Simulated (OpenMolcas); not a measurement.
## Run report: Ni⁴⁺, multiconfigurational calculation

System: Ni⁴⁺, among 5 point charges of −2.5 e at 2.15 Å, trigonal bipyramid (D3h), axial distortion 0.88, whose field is part of the energies.
Method: state-averaged SS-CASPT2, IPEA shift 0.25, imaginary shift 0.1 hartree, closed shells 3s 3p correlated, active space 6 electrons in the shell 3d, basis ANO-RCC-VDZP, DKH2 scalar Hamiltonian, spin-orbit coupling by RASSI with atomic mean-field integrals (OpenMolcas).

## Key numbers

```tsv
quantity	value
outcome	converged
energy of the lowest spin-free term	−1528.29186 hartree
energy of the lowest spin-orbit level	−1528.29620 hartree
CASPT2 correlation energy	−0.2958 hartree
largest spread among components of a term	39.5 cm⁻¹
lowest reference weight	0.956
hardware	1 CPU thread, shared host
wall time	8.8 s
```

## Notes

Caveats: point charges lack covalency, field too small at true ligand charges; small active space favours high spin, ground spin may be wrong.

## Input
```
&GATEWAY
Coord
1

Ni 0.0 0.0 0.0
Basis=ANO-RCC-VDZP
Group=NoSym
NoMove
AngMom=0.0 0.0 0.0
AMFI
XField
5 Angstrom 0
2.150000 0.000000 0.000000 -2.500000
-1.075000 1.861955 0.000000 -2.500000
-1.075000 -1.861955 0.000000 -2.500000
0.000000 0.000000 1.892000 -2.500000
0.000000 0.000000 -1.892000 -2.500000
&SEWARD
&RASSCF
FileOrb=start.orb
Symmetry=1
Spin=5
nActEl=6 0 0
Inactive=9
Ras2=5
CIRoot=5 5 1
SDav=5
CIMx=300
Iter=120 100
PrWF=0.3
OrbListing=Nothing
MaxOrb=0
>>> COPY $Project.JobIph JOB001
&RASSCF
FileOrb=start.orb
Symmetry=1
Spin=3
nActEl=6 0 0
Inactive=9
Ras2=5
CIRoot=45 45 1
SDav=45
CIMx=300
Iter=120 100
PrWF=0.3
OrbListing=Nothing
MaxOrb=0
>>> COPY $Project.JobIph JOB002
&RASSCF
FileOrb=start.orb
Symmetry=1
Spin=1
nActEl=6 0 0
Inactive=9
Ras2=5
CIRoot=50 50 1
SDav=50
CIMx=300
Iter=120 100
PrWF=0.3
OrbListing=Nothing
MaxOrb=0
>>> COPY $Project.JobIph JOB003
&RASSI
NrOfJobIphs=3 5 45 50
1 2 3 4 5
1 2 3 4 5 6 7 8 9 10 11 12 13 14 15 16 17 18 19 20 21 22 23 24 25 26 27
28 29 30 31 32 33 34 35 36 37 38 39 40 41 42 43 44 45
1 2 3 4 5 6 7 8 9 10 11 12 13 14 15 16 17 18 19 20 21 22 23 24 25 26 27
28 29 30 31 32 33 34 35 36 37 38 39 40 41 42 43 44 45 46 47 48 49 50
IphNames
JOB001
JOB002
JOB003
EJob
SpinOrbit
DIPRint=1.0
SOCoupling=1000.0
Subsets=2
Property=9
'ANGMOM' 1 'ANGMOM' 2 'ANGMOM' 3 'MLTPL  1' 1 'MLTPL  1' 2 'MLTPL  1' 3
'AMFI' 1 'AMFI' 2 'AMFI' 3
SOProperty=3
'ANGMOM' 1 'ANGMOM' 2 'ANGMOM' 3
>>> COPY JOB001 $Project.JobIph
&CASPT2
Multistate=5 1 2 3 4 5
NoMult
Frozen=5
IPEA=0.25
Imaginary=0.1
MaxIter=60
WThr=0.0 0.3 0.05
PrWF=0.5
NoMix
>>> COPY JOB002 $Project.JobIph
&CASPT2
Multistate=45 1 2 3 4 5 6 7 8 9 10 11 12 13 14 15 16 17 18 19 20 21 22
23 24 25 26 27 28 29 30 31 32 33 34 35 36 37 38 39 40 41 42 43 44 45
NoMult
Frozen=5
IPEA=0.25
Imaginary=0.1
MaxIter=60
WThr=0.0 0.3 0.05
PrWF=0.5
NoMix
>>> COPY JOB003 $Project.JobIph
&CASPT2
Multistate=50 1 2 3 4 5 6 7 8 9 10 11 12 13 14 15 16 17 18 19 20 21 22
23 24 25 26 27 28 29 30 31 32 33 34 35 36 37 38 39 40 41 42 43 44 45 46
47 48 49 50
NoMult
Frozen=5
IPEA=0.25
Imaginary=0.1
MaxIter=60
WThr=0.0 0.3 0.05
PrWF=0.5
NoMix
```

The file start.orb holds starting orbitals from an earlier step. A driver script formed the levels outside the program, from RASSI's spin-orbit matrix and the CASPT2 energies (for multi-state variants, the effective Hamiltonian), averaged over the components of each term or state. The log and the time are those of the CASPT2 step.

Run as:
```bash
OMP_NUM_THREADS=1 MOLCAS_MEM=1689 MOLCAS_PROJECT=a pymolcas a.inp > a.log  # once for each step of the input, in one work folder
```

## The program's output (extracts)
```
--- CASPT2 ---
Orbital specifications:
      -----------------------

      Symmetry species                           1
                                                 a
      Frozen orbitals                            5
      Inactive orbitals                          4
      Active orbitals                            5
      Secondary orbitals                        20
      Deleted orbitals                           0
      Number of basis functions                 34
Type of calculation                        SS-CASPT2
      Fock operator                              state-specific
      IPEA shift                                 0.25
      Real shift                                 0.00
      Imaginary shift                            0.10
      The input orbitals will be transformed to quasi-canonical
Reference energy:       -1527.9960754803
      E2 (Non-variational):      -0.2957229780
      Shift correction:          -0.0000524272
      E2 (Variational):          -0.2957754052
      Total energy:           -1528.2918508854
      Residual norm:              0.0000008552
      Reference weight:           0.96483
      Contributions to the CASPT2 correlation energy
      Active & Virtual Only:         -0.0850452566
      One Inactive Excited:          -0.1473050643
      Two Inactive Excited:          -0.0633726570
Reference energy:       -1527.9960754781
      E2 (Non-variational):      -0.2957405918
      Shift correction:          -0.0000524370
      E2 (Variational):          -0.2957930288
      Total energy:           -1528.2918685069
      Residual norm:              0.0000008558
      Reference weight:           0.96482
      Contributions to the CASPT2 correlation energy
      Active & Virtual Only:         -0.0850632429
      One Inactive Excited:          -0.1473046918
      Two Inactive Excited:          -0.0633726570
::    CASPT2 Root  1     Total energy:  -1528.29185089
::    CASPT2 Root  2     Total energy:  -1528.29186851
::    CASPT2 Root  3     Total energy:  -1528.27527883
::    CASPT2 Root  4     Total energy:  -1528.27527881
::    CASPT2 Root  5     Total energy:  -1528.25470344
--- CASPT2 ---
Orbital specifications:
      -----------------------

      Symmetry species                           1
                                                 a
      Frozen orbitals                            5
      Inactive orbitals                          4
      Active orbitals                            5
      Secondary orbitals                        20
      Deleted orbitals                           0
      Number of basis functions                 34
Type of calculation                        SS-CASPT2
      Fock operator                              state-specific
      IPEA shift                                 0.25
      Real shift                                 0.00
      Imaginary shift                            0.10
      The input orbitals will be transformed to quasi-canonical
Reference energy:       -1527.8610479132
      E2 (Non-variational):      -0.2991466992
      Shift correction:          -0.0000520415
      E2 (Variational):          -0.2991987407
      Total energy:           -1528.1602466539
      Residual norm:              0.0000002060
      Reference weight:           0.96458
      Contributions to the CASPT2 correlation energy
      Active & Virtual Only:         -0.0843273932
      One Inactive Excited:          -0.1565655498
      Two Inactive Excited:          -0.0582537562
Reference energy:       -1527.8592186222
      E2 (Non-variational):      -0.3002916272
      Shift correction:          -0.0000531070
      E2 (Variational):          -0.3003447342
      Total energy:           -1528.1595633564
      Residual norm:              0.0000002571
      Reference weight:           0.96420
      Contributions to the CASPT2 correlation energy
      Active & Virtual Only:         -0.0845658055
      One Inactive Excited:          -0.1576899960
      Two Inactive Excited:          -0.0580358256
::    CASPT2 Root  1     Total energy:  -1528.16024665
::    CASPT2 Root  2     Total energy:  -1528.15956336
::    CASPT2 Root  3     Total energy:  -1528.15956315
::    CASPT2 Root  4     Total energy:  -1528.16052801
::    CASPT2 Root  5     Total energy:  -1528.16052312
::    CASPT2 Root  6     Total energy:  -1528.15504670
::    CASPT2 Root  7     Total energy:  -1528.15510519
::    CASPT2 Root  8     Total energy:  -1528.15221803
::    CASPT2 Root  9     Total energy:  -1528.15220752
::    CASPT2 Root 10     Total energy:  -1528.14869680
::    CASPT2 Root 11     Total energy:  -1528.14869701
::    CASPT2 Root 12     Total energy:  -1528.16137547
::    CASPT2 Root 13     Total energy:  -1528.15260397
::    CASPT2 Root 14     Total energy:  -1528.15260394
::    CASPT2 Root 15     Total energy:  -1528.14174608
::    CASPT2 Root 16     Total energy:  -1528.14158574
::    CASPT2 Root 17     Total energy:  -1528.14321378
::    CASPT2 Root 18     Total energy:  -1528.14321383
::    CASPT2 Root 19     Total energy:  -1528.13498026
::    CASPT2 Root 20     Total energy:  -1528.13497472
::    CASPT2 Root 21     Total energy:  -1528.13739118
::    CASPT2 Root 22     Total energy:  -1528.12217629
::    CASPT2 Root 23     Total energy:  -1528.12214307
::    CASPT2 Root 24     Total energy:  -1528.12150834
::    CASPT2 Root 25     Total energy:  -1528.12150441
::    CASPT2 Root 26     Total energy:  -1528.12209993
::    CASPT2 Root 27     Total energy:  -1528.11971180
::    CASPT2 Root 28     Total energy:  -1528.11971172
::    CASPT2 Root 29     Total energy:  -1528.10971144
::    CASPT2 Root 30     Total energy:  -1528.10979083
--- CASPT2 ---
Orbital specifications:
      -----------------------

      Symmetry species                           1
                                                 a
      Frozen orbitals                            5
      Inactive orbitals                          4
      Active orbitals                            5
      Secondary orbitals                        20
      Deleted orbitals                           0
      Number of basis functions                 34
Type of calculation                        SS-CASPT2
      Fock operator                              state-specific
      IPEA shift                                 0.25
      Real shift                                 0.00
      Imaginary shift                            0.10
      The input orbitals will be transformed to quasi-canonical
Reference energy:       -1527.7959492726
      E2 (Non-variational):      -0.3033709016
      Shift correction:          -0.0000545618
      E2 (Variational):          -0.3034254634
      Total energy:           -1528.0993747360
      Residual norm:              0.0000001620
      Reference weight:           0.96363
      Contributions to the CASPT2 correlation energy
      Active & Virtual Only:         -0.0856227903
      One Inactive Excited:          -0.1590029591
      Two Inactive Excited:          -0.0587451523
Reference energy:       -1527.7946256530
      E2 (Non-variational):      -0.3029830163
      Shift correction:          -0.0000545200
      E2 (Variational):          -0.3030375363
      Total energy:           -1528.0976631893
      Residual norm:              0.0000001825
      Reference weight:           0.96368
      Contributions to the CASPT2 correlation energy
      Active & Virtual Only:         -0.0850374731
      One Inactive Excited:          -0.1606640424
      Two Inactive Excited:          -0.0572815008
::    CASPT2 Root  1     Total energy:  -1528.09937474
::    CASPT2 Root  2     Total energy:  -1528.09766319
::    CASPT2 Root  3     Total energy:  -1528.09766332
::    CASPT2 Root  4     Total energy:  -1528.08981704
::    CASPT2 Root  5     Total energy:  -1528.08973499
::    CASPT2 Root  6     Total energy:  -1528.09261398
::    CASPT2 Root  7     Total energy:  -1528.09257965
::    CASPT2 Root  8     Total energy:  -1528.09350554
::    CASPT2 Root  9     Total energy:  -1528.09350395
::    CASPT2 Root 10     Total energy:  -1528.08979862
::    CASPT2 Root 11     Total energy:  -1528.08982519
::    CASPT2 Root 12     Total energy:  -1528.08231141
::    CASPT2 Root 13     Total energy:  -1528.08231145
::    CASPT2 Root 14     Total energy:  -1528.07983790
::    CASPT2 Root 15     Total energy:  -1528.08093297
::    CASPT2 Root 16     Total energy:  -1528.08093252
::    CASPT2 Root 17     Total energy:  -1528.07739605
::    CASPT2 Root 18     Total energy:  -1528.07743244
::    CASPT2 Root 19     Total energy:  -1528.07541713
::    CASPT2 Root 20     Total energy:  -1528.07540998
::    CASPT2 Root 21     Total energy:  -1528.06258228
::    CASPT2 Root 22     Total energy:  -1528.06272319
::    CASPT2 Root 23     Total energy:  -1528.06760475
::    CASPT2 Root 24     Total energy:  -1528.06046266
::    CASPT2 Root 25     Total energy:  -1528.06046266
::    CASPT2 Root 26     Total energy:  -1528.04665764
::    CASPT2 Root 27     Total energy:  -1528.04647779
::    CASPT2 Root 28     Total energy:  -1528.03941956
::    CASPT2 Root 29     Total energy:  -1528.01899799
::    CASPT2 Root 30     Total energy:  -1528.01168964
```

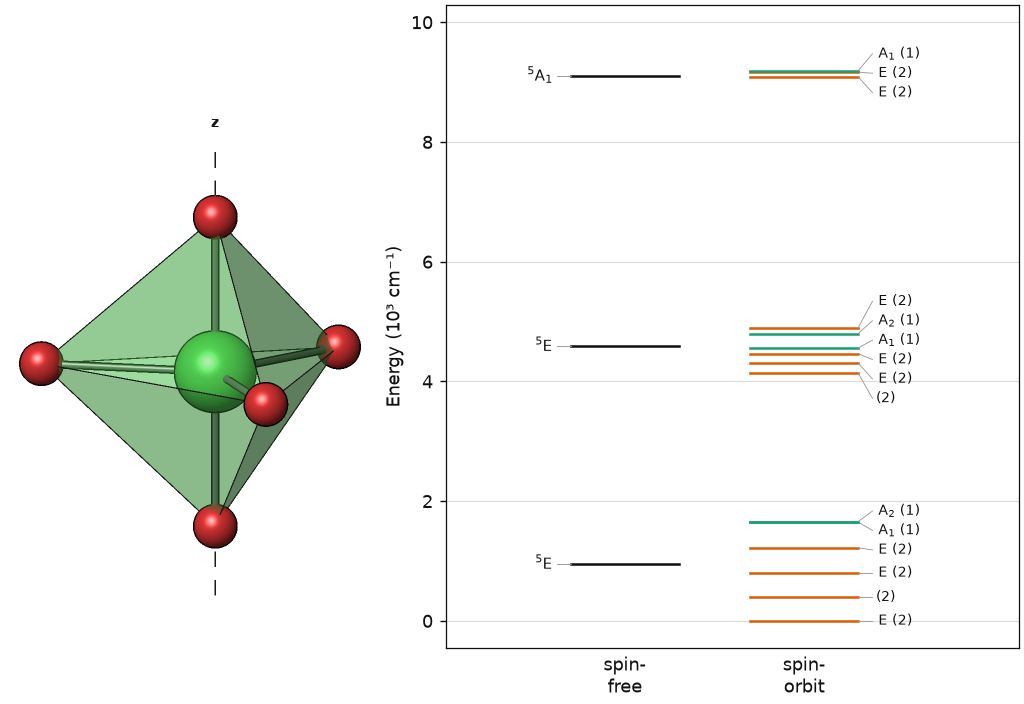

Ni⁴⁺ (3d⁶) among 5 point charges of −2.5 e at 2.15 Å, arranged as: trigonal bipyramid (D3h), axial distortion 0.88, with its levels. Labels give the representation in O, Td, D4 or D3 as the site allows (double group for half-integer spin) where it could be assigned and, in brackets, the degeneracy; spin-free states, where drawn, share the zero of the spin-orbit levels. The ground level is E, doubly degenerate, 100 % from states of spin multiplicity 5. Its principal g values are 0.00, 0.00 and 12.00, easy-axis. The next level lies at 395 cm⁻¹. The lowest spin-free state is ⁵E, from the free-ion D term; of the same spin there follow at 3,640 cm⁻¹ (⁵E) and 8,150 cm⁻¹ (⁵A₁) above it.
